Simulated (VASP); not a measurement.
# K2NiF4: cell size against the level of theory, part 2 of 3

Aim: relax K2NiF4 at several levels and hold each cell against experiment. The start is a cell from a database of measured crystal structures.

VASP 6.6.1, plane waves and PAW; the level of theory is named at each step.

Still holding for the runs below: The cell holds one magnetic atom, so no antiferromagnetic order fits into it.

So far. Step 2 (Relaxation with PBEsol): It ends with a largest force of 0.008 eV/Å and a pressure of -0.02 GPa. The volume lies -1.4 % from that of the database's start, which holds the thermal and zero-point expansion of its experiment. The conventional cell has a = 4.001 and c = 12.978 Å.

## Step 3: Relaxation with LDA

This step: LDA, spin-polarised from a ferromagnetic start (one magnetic atom a cell); plane waves and PAW (K_sv, Ni, F) (VASP 6.6.1).

LDA, the lowest rung, knows the local density alone.

The input, INCAR:

```
SYSTEM = K2NiF4
PREC = Accurate
ENCUT = 560
EDIFF = 1E-06
NELM = 100
ISMEAR = -1
SIGMA = 0.05
LREAL = .FALSE.
ALGO = Normal
GGA = CA
NBANDS = 39
ISPIN = 2
MAGMOM = 0 0 1 0 0 0 0
LASPH = .TRUE.
LMAXMIX = 4
LORBIT = 11
LWAVE = .FALSE.
LCHARG = .FALSE.
KPAR = 2
IBRION = 2
NSW = 60
ISIF = 3
EDIFFG = -0.01
```

The input, POSCAR:

```
K2NiF4
1.0
    0.0000000000     -4.0130000000      0.0000000000
   -4.0130000000      0.0000000000      0.0000000000
    2.0065000000     -2.0065000000     -6.5440000000
K Ni F
2 1 4
Direct
    0.3537700000      0.6462300000      0.2924600000
    0.6462300000      0.3537700000      0.7075400000
    0.0000000000      0.0000000000      0.0000000000
    0.5000000000      0.0000000000      0.0000000000
    0.0000000000      0.5000000000      0.0000000000
    0.1533100000      0.8466900000      0.6933800000
    0.8466900000      0.1533100000      0.3066200000
```

The input, KPOINTS:

```
Automatic mesh
0
Gamma
6 6 6
0 0 0
```

PAW data sets: K_sv, Ni and F (PBE family, release 64).

Run with:

```bash
> mpirun -np 2 vasp_std
```

The program printed:

```text
[banner, memory and clock lines left out]
running    2 mpi-ranks, on    1 nodes
 distrk:  each k-point on    1 cores,    2 groups
 distr:  one band on    1 cores,    1 groups

 POSCAR found type information on POSCAR K NiF
 POSCAR found :  3 types and       7 ions
 [... a notice as in an earlier step ...]

 LDA part: xc-table for (Slater(with rela. corr.)+CA(PZ))
 , standard interpolation
 POSCAR, INCAR and KPOINTS ok, starting setup
 FFT: planning ... GRIDC
 FFT: planning ... GRID_SOFT
 FFT: planning ... GRID
 WAVECAR not read
 entering main loop
       N       E                     dE             d eps       ncg     rms          rms(c)
DAV:   1     0.606454312070E+03    0.60645E+03   -0.28434E+04  4680   0.155E+03
DAV:   2     0.273355112764E+02   -0.57912E+03   -0.54611E+03  5005   0.434E+02
DAV:   3    -0.352939160293E+02   -0.62629E+02   -0.61839E+02  5709   0.151E+02
DAV:   4    -0.387835449811E+02   -0.34896E+01   -0.34775E+01  7744   0.269E+01
DAV:   5    -0.388559606090E+02   -0.72416E-01   -0.72298E-01  6678   0.367E+00    0.161E+01
DAV:   6    -0.352598457429E+02    0.35961E+01   -0.25344E+01  6668   0.412E+01    0.153E+01
DAV:   7    -0.348262657639E+02    0.43358E+00   -0.29260E+00  6665   0.266E+01    0.824E+00
DAV:   8    -0.347918181530E+02    0.34448E-01   -0.43099E-01  6155   0.414E+00    0.543E+00
DAV:   9    -0.347365434284E+02    0.55275E-01   -0.11687E-01  6985   0.476E+00    0.217E+00
DAV:  10    -0.347628754557E+02   -0.26332E-01   -0.48605E-02  6650   0.141E+00    0.831E-01
DAV:  11    -0.347626853450E+02    0.19011E-03   -0.12793E-02  6450   0.181E+00    0.227E-01
DAV:  12    -0.347630380260E+02   -0.35268E-03   -0.36566E-03  6477   0.288E-01    0.136E-01
DAV:  13    -0.347629902749E+02    0.47751E-04   -0.36422E-04  7136   0.214E-01    0.413E-02
DAV:  14    -0.347630038236E+02   -0.13549E-04   -0.58837E-05  6140   0.444E-02    0.283E-02
DAV:  15    -0.347630072757E+02   -0.34521E-05   -0.10786E-05  6230   0.301E-02    0.134E-02
DAV:  16    -0.347630065437E+02    0.73199E-06   -0.11563E-06  4588   0.142E-02
   1 F= -.34763007E+02 E0= -.34759223E+02  d E =-.347630E+02  mag=     1.9609
 curvature:   0.00 expect dE= 0.000E+00 dE for cont linesearch  0.000E+00
 trial: gam= 0.00000 g(F)=  0.785E-02 g(S)=  0.230E+00 ort = 0.000E+00 (trialstep = 0.100E+01)
 search vector abs. value=  0.238E+00
 bond charge predicted
       N       E                     dE             d eps       ncg     rms          rms(c)
DAV:   1    -0.375750477545E+02   -0.28120E+01   -0.54302E+01  5009   0.547E+01    0.127E+01
DAV:   2    -0.351124210122E+02    0.24626E+01   -0.96793E+00  5287   0.202E+01    0.409E+00
DAV:   3    -0.349296037825E+02    0.18282E+00   -0.34627E-01  6220   0.510E+00    0.225E+00
DAV:   4    -0.348978838920E+02    0.31720E-01   -0.11344E-01  6766   0.155E+00    0.146E+00
DAV:   5    -0.348945416269E+02    0.33423E-02   -0.13290E-02  8454   0.620E-01    0.913E-01
DAV:   6    -0.348949936297E+02   -0.45200E-03   -0.30426E-03  8630   0.399E-01    0.240E-01
DAV:   7    -0.348951081078E+02   -0.11448E-03   -0.63549E-04  7895   0.178E-01    0.693E-02
DAV:   8    -0.348951471481E+02   -0.39040E-04   -0.70596E-05  7395   0.683E-02    0.425E-02
DAV:   9    -0.348951712244E+02   -0.24076E-04   -0.18170E-05  8121   0.221E-02    0.172E-02
DAV:  10    -0.348951737911E+02   -0.25667E-05   -0.27002E-06  6277   0.152E-02    0.428E-03
DAV:  11    -0.348951738446E+02   -0.53452E-07   -0.92075E-07  3719   0.821E-03
   2 F= -.34895174E+02 E0= -.34890775E+02  d E =-.132167E+00  mag=     1.8978
[...]
3 F= -.34895656E+02 E0= -.34891045E+02  d E =-.132650E+00  mag=     1.8891
[...]
4 F= -.34904935E+02 E0= -.34900217E+02  d E =-.927910E-02  mag=     1.8752
[...]
5 F= -.34907463E+02 E0= -.34902376E+02  d E =-.118063E-01  mag=     1.8445
[...]
6 F= -.34907492E+02 E0= -.34902422E+02  d E =-.118362E-01  mag=     1.8474
[...]
7 F= -.34908196E+02 E0= -.34903263E+02  d E =-.703666E-03  mag=     1.8580
 trial-energy change:   -0.000704  1 .order   -0.000720   -0.000875   -0.000566
 step:   3.3800(harm=  3.3800)  dis= 0.00808  next Energy=   -34.908730 (dE=-0.124E-02)
 bond charge predicted
       N       E                     dE             d eps       ncg     rms          rms(c)
DAV:   1    -0.349142038433E+02   -0.60074E-02   -0.77014E-01  4687   0.514E+00    0.546E-01
DAV:   2    -0.349107432785E+02    0.34606E-02   -0.16126E-02  5692   0.891E-01    0.311E-01
DAV:   3    -0.349088516080E+02    0.18917E-02   -0.18076E-03  6793   0.330E-01    0.149E-01
DAV:   4    -0.349086728586E+02    0.17875E-03   -0.29382E-04  6192   0.117E-01    0.487E-02
DAV:   5    -0.349086574599E+02    0.15399E-04   -0.53669E-05  6485   0.479E-02    0.214E-02
DAV:   6    -0.349086565366E+02    0.92335E-06   -0.61340E-06  6441   0.237E-02
   8 F= -.34908657E+02 E0= -.34903942E+02  d E =-.116413E-02  mag=     1.8722
 curvature:  -1.82 expect dE=-0.526E-04 dE for cont linesearch -0.256E-07
 trial: gam= 0.01099 g(F)=  0.716E-05 g(S)=  0.218E-04 ort =-0.333E-05 (trialstep = 0.163E+01)
 search vector abs. value=  0.290E-04
 reached required accuracy - stopping structural energy minimisation
```

Wall time 15 min (2 MPI ranks of AMD EPYC 7R43, shared host); peak memory 0.61 GiB.

From OUTCAR (step 3):

```text
The static configuration has the point symmetry D_4h.

 Found     30 irreducible k-points:

   NELECT =      56.0000    total number of electrons

 E-fermi :   1.4703

 spin component 1
 k-point     1 :       0.0000    0.0000    0.0000
  band No.  band energies     occupation
    ...
     25      -0.8706      1.00000
     26      -0.7388      1.00000
     27      -0.2255      1.00000
     28      -0.2255      1.00000
     29       0.0713      1.00000
     30       4.7079      0.00000
     31       7.5962      0.00000
     32       8.0711      0.00000
     33       8.6148      0.00000
     34       8.6578      0.00000
    ...

 k-point     2 :       0.1667    0.0000    0.0000
  band No.  band energies     occupation
    ...
     25      -0.5959      1.00000
     26      -0.5229      1.00000
     27      -0.2192      1.00000
     28      -0.1390      1.00000
     29       0.3330      1.00000
     30       5.2560      0.00000
     31       7.6942      0.00000
     32       8.1561      0.00000
     33       8.9124      0.00000
     34       9.0199      0.00000
    ...

 k-point     3 :       0.3333    0.0000    0.0000
  band No.  band energies     occupation
    ...
     25      -0.4377      1.00000
     26      -0.2069      1.00000
     27      -0.1658      1.00000
     28       0.0612      1.00000
     29       0.9325      0.99998
     30       6.5212      0.00000
     31       7.8581      0.00000
     32       8.3642      0.00000
     33       9.4106      0.00000
     34       9.7754      0.00000
    ...

 k-point     4 :       0.5000    0.0000   -0.0000
  band No.  band energies     occupation
    ...
     25      -0.4104      1.00000
     26      -0.2006      1.00000
     27      -0.0098      1.00000
     28       0.1708      1.00000
     29       1.2098      0.99457
     30       7.4952      0.00000
     31       7.6510      0.00000
     32       8.6652      0.00000
     33       9.6455      0.00000
     34       9.7861      0.00000
    ...

  Total        0.0388120      0.0388120      0.0121791      0.0000000     -0.0000000     -0.0000000
  in kB        0.6435588      0.6435588      0.2019473      0.0000000     -0.0000000     -0.0000000
  external PRESSURE =       0.4963550 kB  Pullay stress =       0.0000000 kB

  energy-cutoff  :      560.00
  volume of cell :       96.62
      direct lattice vectors                 reciprocal lattice vectors
     0.000000000 -3.902736935 -0.000000000     0.000000000 -0.256230439  0.078816956
    -3.902736935  0.000000000  0.000000000    -0.256230439  0.000000000 -0.078816956
     1.951368467 -1.951368467 -6.343812581    -0.000000000  0.000000000 -0.157633913

 POSITION                                       TOTAL-FORCE (eV/Angst)
 -----------------------------------------------------------------------------------
     -1.95137     -1.95137     -1.84184         0.000000     -0.000000      0.006965
      0.00000     -3.90274     -4.50197        -0.000000      0.000000     -0.006965
      0.00000     -0.00000     -0.00000         0.000000      0.000000      0.000000
      0.00000     -1.95137     -0.00000         0.000000      0.000000      0.000000
     -1.95137     -0.00000     -0.00000         0.000000      0.000000      0.000000
     -1.95137     -1.95137     -4.37228         0.000000     -0.000000     -0.005068
      0.00000     -3.90274     -1.97154        -0.000000      0.000000      0.005068
 -----------------------------------------------------------------------------------
    total drift:                               -0.000000      0.000000      0.000000

  FREE ENERGIE OF THE ION-ELECTRON SYSTEM (eV)
  ---------------------------------------------------
  free  energy   TOTEN  =       -34.9086565366 eV

  energy  without entropy=      -34.8992277732  energy(sigma->0) =      -34.90394215

 total charge
# of ion       s       p       d       tot
------------------------------------------
    1        1.953   5.530   0.036   7.519
    2        1.953   5.530   0.036   7.519
    3        0.332   0.461   8.262   9.056
    4        1.719   4.356   0.000   6.075
    5        1.719   4.356   0.000   6.075
    6        1.719   4.331   0.000   6.050
    7        1.719   4.331   0.000   6.050
--------------------------------------------------
tot         11.114  28.894   8.334  48.342

 magnetization (x)
# of ion       s       p       d       tot
------------------------------------------
    1        0.000   0.001   0.000   0.001
    2        0.000   0.001   0.000   0.001
    3        0.009   0.011   1.548   1.568
    4        0.007   0.068   0.000   0.075
    5        0.007   0.068   0.000   0.075
    6        0.003   0.057   0.000   0.060
    7        0.003   0.057   0.000   0.060
--------------------------------------------------
tot          0.030   0.262   1.548   1.840

[... 8 parts as in an earlier step ...]

[... 9 further parts left out ...]
```

CONTCAR:

```
K2NiF4
   1.00000000000000
     0.0000000000000000   -3.9027369348573906   -0.0000000000000000
    -3.9027369348573906    0.0000000000000000    0.0000000000000000
     1.9513684674286953   -1.9513684674286953   -6.3438125811781800
  K               Ni              F
     2     1     4
Direct
     0.3548313901933371    0.6451686098066627    0.2903372196133185
     0.6451686098066627    0.3548313901933371    0.7096627803866814
     0.0000000000000000    0.0000000000000000    0.0000000000000000
     0.5000000000000000    0.0000000000000000    0.0000000000000000
     0.0000000000000000    0.5000000000000000    0.0000000000000000
     0.1553904426487183    0.8446095573512817    0.6892191147025563
     0.8446095573512817    0.1553904426487183    0.3107808852974437
```

The PAW data sets were made with PBE, though LDA sets exist; this is a small mismatch. After so large a change of volume the plane waves of the start cell no longer fit, so the final stress carries a basis-set error. Oxides and halides of Ni are often magnetic insulators, and a metal at this level, without U or exact exchange, may be an artefact.

Relaxation path:

```csv
step,energy less that of the first step (eV),largest force (eV/Å),pressure (GPa),volume (Å³)
1,0.0000,0.2281,-5.07,105.39
2,-0.1322,0.2963,-0.51,98.29
3,-0.1326,0.3331,-0.17,97.86
4,-0.1419,0.1678,-0.11,97.29
5,-0.1445,0.0185,-0.02,96.73
6,-0.1445,0.0271,-0.01,96.78
7,-0.1452,0.0160,0.01,96.72
8,-0.1456,0.0070,0.05,96.62
```

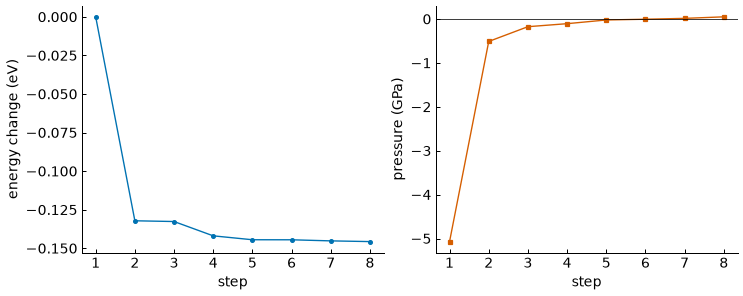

Energy and pressure along the relaxation.

```csv
"conventional cell, symmetrised",before,after,change
a (Å),4.013,3.903,-2.7 %
b (Å),4.013,3.903,-2.7 %
c (Å),13.088,12.688,-3.1 %
volume (Å³/atom),15.06,13.80,-8.3 %
```

The atoms that moved most (Å, as changes of fractional coordinates times the final cell):

```csv
atom,dx,dy,dz,length
F7,0.000,0.000,-0.026,0.026
F6,0.000,0.000,0.026,0.026
K1,0.000,0.000,0.013,0.013
K2,0.000,0.000,-0.013,0.013
```

Final coordinates:

```cif
data_structure
_symmetry_space_group_name_H-M 'P 1'
_symmetry_Int_Tables_number 1
_cell_length_a 3.9027
_cell_length_b 3.9027
_cell_length_c 6.9181
_cell_angle_alpha 106.384
_cell_angle_beta 73.616
_cell_angle_gamma 90.000
_cell_volume 96.62
loop_
_atom_site_label
_atom_site_type_symbol
_atom_site_fract_x
_atom_site_fract_y
_atom_site_fract_z
_atom_site_occupancy
K1 K 0.35483 0.64517 0.29034 1
K2 K 0.64517 0.35483 0.70966 1
Ni3 Ni 0.00000 0.00000 0.00000 1
F4 F 0.50000 0.00000 0.00000 1
F5 F 0.00000 0.50000 0.00000 1
F6 F 0.15539 0.84461 0.68922 1
F7 F 0.84461 0.15539 0.31078 1
```

This step gave:

| Quantity | Value |
| --- | --- |
| free energy (TOTEN) | -34.91 eV |
| energy at zero smearing | -34.90 eV |
| Fermi energy | 1.470 eV |
| pressure | 0.04964 GPa |
| moment of the cell, from the last line of the log | 1.872 μB |
| metallic | yes |
| SCF cycles over all ionic steps | 67 |

Spin moment in the PAW sphere by atom:

```csv
atom,spin moment in the PAW sphere (μB)
K1,0.00
K2,0.00
Ni3,1.57
F4,0.07
F5,0.07
F6,0.06
F7,0.06
```

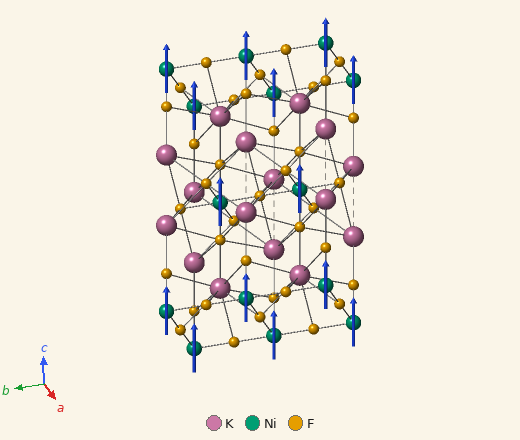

Spin moment in the PAW sphere as arrows, the longest 1.57 μB. Up and down stand for the sign. Arrows give size and sign along the axis of quantisation, drawn up and down the page. 1×2×1 conventional cells are drawn. Some periodic images of atoms are drawn too.

It ends at 13.80 Å³/atom, -8.3 % from the start, with 0.05 GPa left. The conventional cell has a = 3.903 and c = 12.688 Å.

## Step 4: Relaxation with PBE

This step: PBE, spin-polarised from a ferromagnetic start (one magnetic atom a cell); plane waves and PAW (K_sv, Ni, F) (VASP 6.6.1).

PBE, the usual starting point, adds the gradient of the density.

INCAR, as its differences from that of step 3:

```diff
@@ -9,3 +9,3 @@
 ALGO = Normal
-GGA = CA
+GGA = PE
 NBANDS = 39
```

POSCAR is that of step 3.

KPOINTS is that of step 3.

Run with:

```bash
> mpirun -np 2 vasp_std
```

The program printed:

```text
[banner, memory and clock lines left out]
running    2 mpi-ranks, on    1 nodes
[...]
LDA part: xc-table for (Slater+PW92), standard interpolation
 POSCAR, INCAR and KPOINTS ok, starting setup
[...]
entering main loop
       N       E                     dE             d eps       ncg     rms          rms(c)
DAV:   1     0.618541597476E+03    0.61854E+03   -0.28602E+04  4680   0.155E+03
DAV:   2     0.313102875654E+02   -0.58723E+03   -0.55416E+03  4999   0.438E+02
DAV:   3    -0.317474604172E+02   -0.63058E+02   -0.62291E+02  5701   0.152E+02
DAV:   4    -0.352897005832E+02   -0.35422E+01   -0.35311E+01  7688   0.270E+01
[...]
DAV:  14    -0.312658030720E+02   -0.54537E-04   -0.51303E-05  5721   0.420E-02    0.126E-02
DAV:  15    -0.312658106581E+02   -0.75862E-05   -0.83634E-06  5853   0.181E-02    0.523E-03
DAV:  16    -0.312658114893E+02   -0.83119E-06   -0.95946E-07  4593   0.894E-03
   1 F= -.31265811E+02 E0= -.31265801E+02  d E =-.312658E+02  mag=     2.0000
[... from here on, the cycles between the ionic steps are left out ...]
   2 F= -.31303695E+02 E0= -.31303686E+02  d E =-.378833E-01  mag=     2.0000
   3 F= -.31303940E+02 E0= -.31303931E+02  d E =-.381281E-01  mag=     2.0000
   4 F= -.31303931E+02 E0= -.31303923E+02  d E =-.381199E-01  mag=     2.0000
   5 F= -.31305315E+02 E0= -.31305306E+02  d E =-.138374E-02  mag=     2.0000
   6 F= -.31306216E+02 E0= -.31306207E+02  d E =-.228461E-02  mag=     2.0000
   7 F= -.31306434E+02 E0= -.31306425E+02  d E =-.218029E-03  mag=     2.0000
   8 F= -.31306530E+02 E0= -.31306521E+02  d E =-.314128E-03  mag=     2.0000
   9 F= -.31306599E+02 E0= -.31306590E+02  d E =-.692530E-04  mag=     2.0000
 trial-energy change:   -0.000069  1 .order   -0.000069   -0.000161    0.000024
 step:   1.4823(harm=  1.4823)  dis= 0.00212  next Energy=   -31.306600 (dE=-0.701E-04)
 reached required accuracy - stopping structural energy minimisation
```

It took 20 min on 2 MPI ranks; peak memory 0.77 GiB; 40 min of CPU time.

From OUTCAR (step 4):

```text
  Total        0.0067850      0.0067850      0.0256872      0.0000000      0.0000000      0.0000000
  in kB        0.0985375      0.0985375      0.3730493      0.0000000      0.0000000      0.0000000
  external PRESSURE =       0.1900414 kB  Pullay stress =       0.0000000 kB

 POSITION                                       TOTAL-FORCE (eV/Angst)
 -----------------------------------------------------------------------------------
     -2.04197     -2.04197     -1.91857         0.000000     -0.000000     -0.000784
      0.00000     -4.08393     -4.69603        -0.000000      0.000000      0.000784
     -2.04197     -2.04197     -6.61461         0.000000      0.000000      0.000000
     -2.04197     -4.08393     -6.61461         0.000000     -0.000000      0.000000
      0.00000     -2.04197     -6.61461         0.000000      0.000000      0.000000
     -2.04197     -2.04197     -4.58754        -0.000000      0.000000      0.003144
      0.00000     -4.08393     -2.02707         0.000000     -0.000000     -0.003144
 -----------------------------------------------------------------------------------
    total drift:                               -0.000000     -0.000000     -0.000000

  FREE ENERGIE OF THE ION-ELECTRON SYSTEM (eV)
  ---------------------------------------------------
  free  energy   TOTEN  =       -31.3065994093 eV

  energy  without entropy=      -31.3065808403  energy(sigma->0) =      -31.30659012

 magnetization (x)
# of ion       s       p       d       tot
------------------------------------------
    1        0.000   0.000   0.000   0.000
    2        0.000   0.000   0.000   0.000
    3        0.010   0.008   1.696   1.714
    4        0.006   0.069   0.000   0.075
    5        0.006   0.069   0.000   0.075
    6        0.002   0.050   0.000   0.052
    7        0.002   0.050   0.000   0.052
--------------------------------------------------
tot          0.026   0.247   1.696   1.968

[... 2 parts as in an earlier step ...]

[... 2 further parts left out ...]
[key lines of the parts left out:]
E-fermi :   0.8174
```

The steps of the relaxation:

```csv
step,energy less that of the first step (eV),largest force (eV/Å),pressure (GPa),volume (Å³)
1,0.0000,0.2064,2.75,105.39
2,-0.0379,0.0692,0.27,109.38
3,-0.0381,0.0932,0.05,109.77
4,-0.0381,0.0878,0.10,109.68
5,-0.0395,0.0518,0.07,109.88
6,-0.0404,0.0400,0.04,110.23
7,-0.0406,0.0269,-0.02,110.35
8,-0.0407,0.0114,-0.09,110.50
9,-0.0408,0.0031,0.02,110.32
```

```csv
"conventional cell, symmetrised",before,after,change
a (Å),4.013,4.084,+1.8 %
b (Å),4.013,4.084,+1.8 %
c (Å),13.088,13.229,+1.1 %
volume (Å³/atom),15.06,15.76,+4.7 %
```

The atoms that moved most (Å, as changes of fractional coordinates times the final cell):

```csv
atom,dx,dy,dz,length
K1,0.000,0.000,0.016,0.016
K2,0.000,0.000,-0.016,0.016
```

Final coordinates:

```xyz
7
Lattice="0.0000 -4.0839 0.0000 -4.0839 0.0000 0.0000 2.0420 -2.0420 -6.6146" Properties=species:S:1:pos:R:3 pbc="T T T"
K    -2.0420   -2.0420   -1.9186
K     0.0000   -4.0839   -4.6960
Ni    0.0000    0.0000    0.0000
F     0.0000   -2.0420    0.0000
F    -2.0420    0.0000    0.0000
F    -2.0420   -2.0420   -4.5875
F     0.0000   -4.0839   -2.0271
```

Spin moment in the PAW sphere by atom:

```csv
atom,spin moment in the PAW sphere (μB)
K1,0.00
K2,0.00
Ni3,1.71
F4,0.07
F5,0.07
F6,0.05
F7,0.05
```

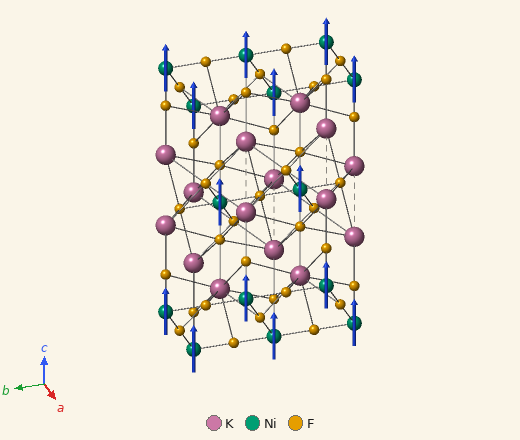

Spin moment in the PAW sphere as arrows, the longest 1.71 μB. Up and down stand for the sign. Arrows give size and sign along the axis of quantisation, drawn up and down the page. 1×2×1 conventional cells are drawn. Some periodic images of atoms are drawn too.

It ends at 15.76 Å³/atom, +4.7 % from the start, with 0.02 GPa left. The conventional cell has a = 4.084 and c = 13.229 Å.

[end of part 2 of 3]

[Lines on the potential files, build, host, timing and source positions are cut from VASP's logs without a mark.]

[Logs are printed without paths, hosts, clocks, repeated set-up lines and the standing remarks that a program may print on its own settings, such as how far it seeks lower states.]

[Hosts, paths, dates, database ids (printed as entryN), source tags and the programs' standing remarks are cut or masked in the printed files.]

[A measured line is paired with the nearest computed mode of its activity, which favours agreement.]

[In band tables of VASP the shares of atoms and orbitals are scaled to a sum of 1 inside the atoms' spheres.]
